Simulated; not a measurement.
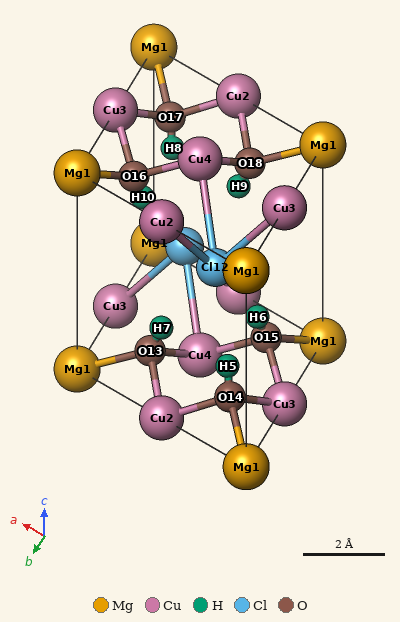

*The structure (ball-and-stick view of the cell of the calculation, seen at an oblique angle; atoms are numbered from 1 in the order of the input). An atom can appear more than once, as a periodic image.*

Run report: MgCu3H6Cl2O6, field-gradient calculation (part 1 of 2)

- system: MgCu3H6Cl2O6 (P-3m1, 18 atoms in the cell)
- method: DFT, PBE, plane-wave PAW, default files, scalar-relativistic, spin-polarised

The structure derives from an entry of the Crystallography Open Database. Figures and captions count atoms from 1; the log counts them from 0 in places.

## Log
```
Engine: dft, x86_64-unknown-linux-gnu
Pseudopotentials: kind: paw
Pseudopotential: Mg, paw, valence charge 10, recommended cutoff 420 eV (normal), Mg.paw
Pseudopotential: Cu, paw, valence charge 19, recommended cutoff 420 eV (normal), Cu.paw
Pseudopotential: H, paw, valence charge 1, recommended cutoff 420 eV (normal), H.paw
Pseudopotential: Cl, paw, valence charge 7, recommended cutoff 420 eV (normal), Cl.paw
Pseudopotential: O, paw, valence charge 6, recommended cutoff 420 eV (normal), O.paw
Functional definition: PBE
  parameter kappa = 0.804
  parameter beta = 0.06672455060314922
  exchange = pbe_x(kappa = kappa, mu = beta*pi^2/3)
  correlation = pbe_c(beta = beta)
Crystal: 18 atoms, lattice volume = 195.875 Å³
Basis set: ecut = 420 eV, 3835 PW (Γ), exchange–correlation on 90×90×80 points (8 copies of the dense FFT grid, shifted against one another)
Bands: 81, of which v1, the nominal top of the filled ones, is band 62 counted from 1 (61 counted from 0)
Symmetry: 12 space group operations
Space group: P-3m1 (ITA 164), of the structure as read, at distance tolerance 5.8e-5 Å
Magnetic group: BNS 164.85 (UNI 1315), of the structure as read, at distance tolerance 5.8e-5 Å
k-points: 13 of 64
Non-local potential: Mg, projectors of the file, l = 0: 3, l = 1: 2, l = 2: 1
Non-local potential: Cu, projectors of the file, l = 0: 3, l = 1: 2, l = 2: 3, l = 3: 1
Non-local potential: H, projectors of the file, l = 0: 2, l = 1: 1
Non-local potential: Cl, projectors of the file, l = 0: 2, l = 1: 2, l = 2: 2
Non-local potential: O, projectors of the file, l = 0: 2, l = 1: 2, l = 2: 1
PAW form: soft (Blöchl's): semilocal exchange-correlation on the pseudo side does not see the compensation charge
PAW one-centre angular grid: Mg, 110 points (default); XC on 64 Gauss nodes
PAW one-centre angular grid: Cu, 590 points (default); XC on 64 Gauss nodes
PAW one-centre angular grid: H, 110 points (default); XC on 64 Gauss nodes
PAW one-centre angular grid: Cl, 110 points (default); XC on 64 Gauss nodes
PAW one-centre angular grid: O, 110 points (default); XC on 64 Gauss nodes
Initial density: superposition of atomic densities (chi_scale 0.1, normalization cell, long waves kept (reshape's long-wave potential 0.15 eV rms))
Starting moments: Σ|m| = 3 μB on 3 of 18 sites
Initial wavefunctions: pseudopotential atomic-orbital guess
Functional: x = pbe(κ = 0.804, μ = 0.2195149727645171), c = pbe(β = 0.06672455060314922)
SCF iter   1: F=—  HF=-27463.596286 eV  |F-HF|=—  |Δ(HF+E_count)|=         —  Δρ=1.41e-1 (↑5.65e-2 ↓1.41e-1)  dr2=7.49e1  dr2_m=6.15e0  M=0.326 μB ∫|m|=0.423 μB  β_m=0.30  ethr=3.10e-3  ⟨swp⟩=6.1  Hψ=8812  notcnv=0  defer=26
preconditioner: auto → Kerker (q_TF=auto, 2.525 Å⁻¹)  [metal: Δε(μ)=0.011 eV  Ē_g=16.030 eV  σ=0.020 eV  W_gap=0.13  n_scr=58 (ndim 8)  ℏωp=25.3 eV  f_vac=0.101  D(μ)=11.71/eV (n_scr^D=132)]
spin=Collinear: Kerker preconditioning applied to the charge; magnetization (m = ρ↑ − ρ↓) channel mixes plain (no charge-response kernel on spin).
SCF iter   2: F=—  HF=-27454.894532 eV  |F-HF|=—  |Δ(HF+E_count)|=    8.70e0  Δρ=4.02e-2 (↑3.78e-2 ↓4.02e-2)  dr2=6.90e0  dr2_m=4.12e-1  M=2.433 μB ∫|m|=2.507 μB  β_m=0.30  ethr=3.10e-3  ⟨swp⟩=3.0  Hψ=4673  notcnv=0  defer=302
spin-set hold released at iteration 2 (site moments show no strong build): the magnetisation degrees of freedom join the quasi-Newton model from the next iteration; the mixer history was kept
SCF iter   3: F=—  HF=-27454.088988 eV  |F-HF|=—  |Δ(HF+E_count)|=   8.06e-1  Δρ=2.90e-2 (↑2.32e-2 ↓2.90e-2)  dr2=4.27e0  dr2_m=2.85e-1  M=2.721 μB ∫|m|=2.793 μB  β_m=0.18  ethr=3.10e-3  ⟨swp⟩=2.0  Hψ=3407  notcnv=0  defer=301
SCF iter   4: F=—  HF=-27453.928586 eV  |F-HF|=—  |Δ(HF+E_count)|=   1.60e-1  Δρ=2.09e-2 (↑1.60e-2 ↓2.09e-2)  dr2=2.42e0  dr2_m=1.64e-1  M=2.965 μB ∫|m|=3.069 μB  β_m=0.23  ethr=3.10e-3  ⟨swp⟩=2.0  Hψ=2162  notcnv=0  defer=303
SCF iter   5: F=—  HF=-27453.912564 eV  |F-HF|=—  |Δ(HF+E_count)|=   1.60e-2  Δρ=1.31e-2 (↑7.66e-3 ↓1.31e-2)  dr2=1.12e0  dr2_m=4.90e-2  M=3.000 μB ∫|m|=3.160 μB  β_m=0.49  ethr=1.97e-3  ⟨swp⟩=2.5  Hψ=2678  notcnv=0  defer=298
SCF iter   6: F=—  HF=-27453.787517 eV  |F-HF|=—  |Δ(HF+E_count)|=   1.25e-1  Δρ=3.56e-3 (↑2.88e-3 ↓3.56e-3)  dr2=2.70e-1  dr2_m=1.69e-3  M=3.000 μB ∫|m|=3.222 μB  β_m=0.62  ethr=9.08e-4  ⟨swp⟩=3.0  Hψ=3010  notcnv=0  defer=293
SCF iter   7: F=—  HF=-27453.754909 eV  |F-HF|=—  |Δ(HF+E_count)|=   3.26e-2  Δρ=5.06e-3 (↑2.11e-3 ↓5.06e-3)  dr2=1.50e-1  dr2_m=5.41e-3  M=3.000 μB ∫|m|=3.226 μB  β_m=0.81  ethr=2.19e-4  ⟨swp⟩=2.3  Hψ=2816  notcnv=0  defer=293
SCF iter   8: F=—  HF=-27453.763613 eV  |F-HF|=—  |Δ(HF+E_count)|=   8.70e-3  Δρ=3.00e-3 (↑1.15e-3 ↓3.00e-3)  dr2=4.83e-2  dr2_m=2.14e-3  M=3.000 μB ∫|m|=3.227 μB  β_m=0.73  ethr=1.22e-4  ⟨swp⟩=2.3  Hψ=3150  notcnv=0  defer=302
SCF iter   9: F=—  HF=-27453.761233 eV  |F-HF|=—  |Δ(HF+E_count)|=   2.38e-3  Δρ=1.28e-3 (↑6.64e-4 ↓1.28e-3)  dr2=1.25e-2  dr2_m=6.41e-4  M=3.000 μB ∫|m|=3.228 μB  β_m=0.86  ethr=3.93e-5  ⟨swp⟩=2.3  Hψ=2530  notcnv=0  defer=302
SCF iter  10: F=—  HF=-27453.764934 eV  |F-HF|=—  |Δ(HF+E_count)|=   3.70e-3  Δρ=3.97e-4 (↑3.25e-4 ↓3.97e-4)  dr2=9.21e-4  dr2_m=5.24e-5  M=3.000 μB ∫|m|=3.219 μB  β_m=0.92  ethr=1.02e-5  ⟨swp⟩=3.0  Hψ=3214  notcnv=0  defer=316
SCF iter  11: F=—  HF=-27453.765448 eV  |F-HF|=—  |Δ(HF+E_count)|=   5.14e-4  Δρ=1.33e-4 (↑1.22e-4 ↓1.33e-4)  dr2=2.11e-4  dr2_m=5.98e-6  M=3.000 μB ∫|m|=3.218 μB  β_m=0.96  ethr=7.48e-7  ⟨swp⟩=2.0  Hψ=2964  notcnv=0  defer=316
SCF iter  12: F=—  HF=-27453.765593 eV  |F-HF|=—  |Δ(HF+E_count)|=   1.45e-4  Δρ=6.37e-5 (↑6.37e-5 ↓6.11e-5)  dr2=2.61e-5  dr2_m=1.96e-6  M=3.000 μB ∫|m|=3.218 μB  β_m=0.98  ethr=1.71e-7  ⟨swp⟩=2.0  Hψ=3137  notcnv=0  defer=316
SCF iter  13: F=—  HF=-27453.765387 eV  |F-HF|=—  |Δ(HF+E_count)|=   2.05e-4  Δρ=4.22e-5 (↑2.53e-5 ↓4.22e-5)  dr2=7.69e-6  dr2_m=2.23e-7  M=3.000 μB ∫|m|=3.219 μB  β_m=0.91  ethr=2.12e-8  ⟨swp⟩=2.1  Hψ=3178  notcnv=0  defer=316
SCF iter  14: F=—  HF=-27453.765387 eV  |F-HF|=—  |Δ(HF+E_count)|=   1.25e-8  Δρ=7.27e-6 (↑7.06e-6 ↓7.27e-6)  dr2=9.44e-7  dr2_m=2.06e-9  M=3.000 μB ∫|m|=3.219 μB  β_m=0.95  ethr=6.25e-9  ⟨swp⟩=2.0  Hψ=2730  notcnv=0  defer=316
SCF iter  15: F=—  HF=-27453.765388 eV  |F-HF|=—  |Δ(HF+E_count)|=   2.23e-7  Δρ=3.78e-6 (↑3.78e-6 ↓2.74e-6)  dr2=1.83e-7  dr2_m=1.99e-9  M=3.000 μB ∫|m|=3.219 μB  β_m=0.98  ethr=7.67e-10  ⟨swp⟩=2.3  Hψ=3106  notcnv=0  defer=316
SCF iter  16: F=—  HF=-27453.765388 eV  |F-HF|=—  |Δ(HF+E_count)|=  2.40e-10  Δρ=4.07e-6 (↑2.41e-6 ↓4.07e-6)  dr2=1.02e-7  dr2_m=1.65e-9  M=3.000 μB ∫|m|=3.219 μB  β_m=0.96  ethr=8.13e-11  ⟨swp⟩=11.8  Hψ=10634  notcnv=0
SCF iter  17: F=-27453.765388 eV  HF=-27453.765388 eV  |F-HF|=3.54e-9  |Δ(HF+E_count)|=   1.52e-8  Δρ=9.08e-7 (↑7.01e-7 ↓9.08e-7)  dr2=1.64e-8  dr2_m=1.14e-10  M=3.000 μB ∫|m|=3.219 μB  ethr=8.13e-11  ⟨swp⟩=4.2  Hψ=5782  notcnv=0
SCF 1 converged in 17 iterations: F = -27453.765388 eV  dr2 = 1.64e-8
  greatest PAW one-centre occupation: 1.000 electrons in one spin orbital (limit 2), on the Cu atom at site 3 (counted from 0), in its partial waves of l = 0
```

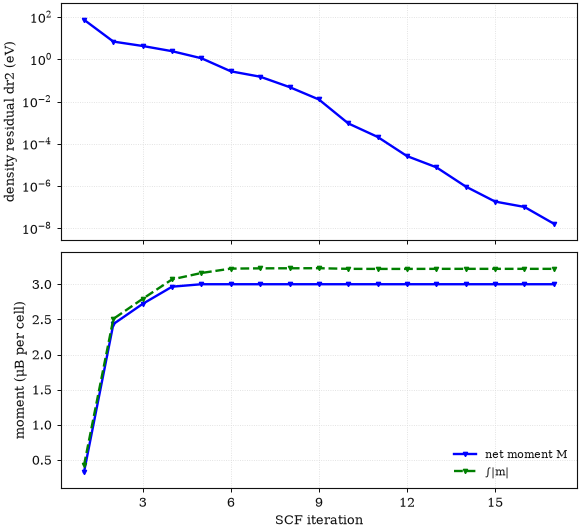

*Convergence of the self-consistent field: density residual dr2 and magnetic moment against the SCF iteration.*

The residual falls at every step. The net moment goes from 0.3 to 3.0 μB per cell.

```
SCF converged after 17 iterations
Magnetization: 3.0000 μB (63.0000 up, 60.0000 down)
Absolute magnetization: 3.1830 μB (∫|ρ↑−ρ↓|, with the PAW one-centre terms)
Spin contamination: 0.0035 ħ² per cell (⟨S²⟩ above its minimum at these occupations)
Per-site moments (μB) at R_I (Å): [(-0.0005642076319674374, 0.8708246262272823), (0.6477881228506153, 0.8155295540118616), (0.6477881228506152, 0.8155295540118612), (0.6477881228506148, 0.8155295540118612), (0.0001921569816772589, 0.325037444652266), (0.00019215698167724153, 0.3250374446522661), (0.0001921569816772816, 0.3250374446522661), (0.00019215698167726608, 0.3250374446522661), (0.00019215698167727476, 0.32503744465226614), (0.00019215698167721995, 0.3250374446522661), (0.016076994883680466, 1.0214587778259812), (0.016076994883680702, 1.0214587778259814), (0.04327088599413815, 0.3250374446522661), (0.04327088599413813, 0.325037444652266), (0.04327088599413812, 0.3250374446522661), (0.04327088599413815, 0.3250374446522661), (0.04327088599413814, 0.3250374446522661), (0.043270885994138114, 0.32503744465226614)]
Free energy (F): -27453.765388 eV
Harris-Foulkes:  -27453.765388 eV  (|F-HF|=3.54e-9)
Internal energy: -27453.765388 eV  (E = F + TS)
E sigma→0 (E₀):  -27453.765388 eV
Entropy (-TS):   -0.000000 eV (-0.000 meV/atom)
Fermi energy:    5.053208 eV
--- Per-component energies (eV) ---
  E_band       = -2301.680972
  E_kinetic    = 2462.344899
  E_local      = -26196.411334  (includes V_loc(G=0)·N_el)
  E_nonlocal   = 1639.454107
  E_hartree    = 11327.042220
  E_xc         = -1007.899562
  E_vxc        = -1261.503063  (∫ρ·V_xc dr)
  E_paw        = -7559.682139  (= ΣΔE_a)
  E_vpaw       = -1599.655181  (= ΣTr[D̂ρ^β])
  E_aug_tail   = 0.005419  (compensation charges beyond the density's cutoff)
  E_ewald      = -8118.618997
  E_smearing   = -0.000000  (= −TS)
  E_closure    = 0.000000  (closes the sum)
  Σ components = -27453.765388   (vs F -27453.765388, Δ=0.00e0)
--- Forces (eV/Å), atoms counted from 1 ---
  atom   1  Mg     0.00000000     0.00000000     0.00000000
  atom   2  Cu     0.00000000     0.00000000     0.00000000
  atom   3  Cu    -0.00000000     0.00000000     0.00000000
  atom   4  Cu    -0.00000000     0.00000000     0.00000000
  atom   5  H      5.28721340    -3.05257408    16.42962412
  atom   6  H      0.00000000     6.10514816    16.42962412
  atom   7  H     -5.28721340    -3.05257408    16.42962412
  atom   8  H     -5.28721340     3.05257408   -16.42962412
  atom   9  H      5.28721340     3.05257408   -16.42962412
  atom  10  H     -0.00000000    -6.10514816   -16.42962412
  atom  11  Cl     0.00000000     0.00000000     0.09638469
  atom  12  Cl    -0.00000000    -0.00000000    -0.09638469
  atom  13  O      5.42274114     3.13082105   -15.98184522
  atom  14  O     -5.42274114     3.13082105   -15.98184522
  atom  15  O     -0.00000000    -6.26164211   -15.98184522
  atom  16  O      0.00000000     6.26164211    15.98184522
  atom  17  O      5.42274114    -3.13082105    15.98184522
  atom  18  O     -5.42274114    -3.13082105    15.98184522
  max |Σ_I F_I| component: 3.55e-15 eV/Å
--- Stress (GPa, compression-positive) ---
        7.214269       0.000000       0.000000
        0.000000       7.214269      -0.000000
        0.000000      -0.000000      61.311646
  P = ⅓ Tr σ = 25.2467 GPa (252.467 kbar)
```

The run behind this (18 atoms in its input) took 52 s of wall time on 2 threads of Intel Xeon at 2.5 GHz (Skylake/Cascade Lake), with a peak memory of 0.81 GiB. The command was `dft run input.yaml --threads 2 --pin off --max-ram 5120MiB --backend cpu --events-out ev --progress --plain --runs-dir out`. The host was shared with other jobs. The program was a development build.
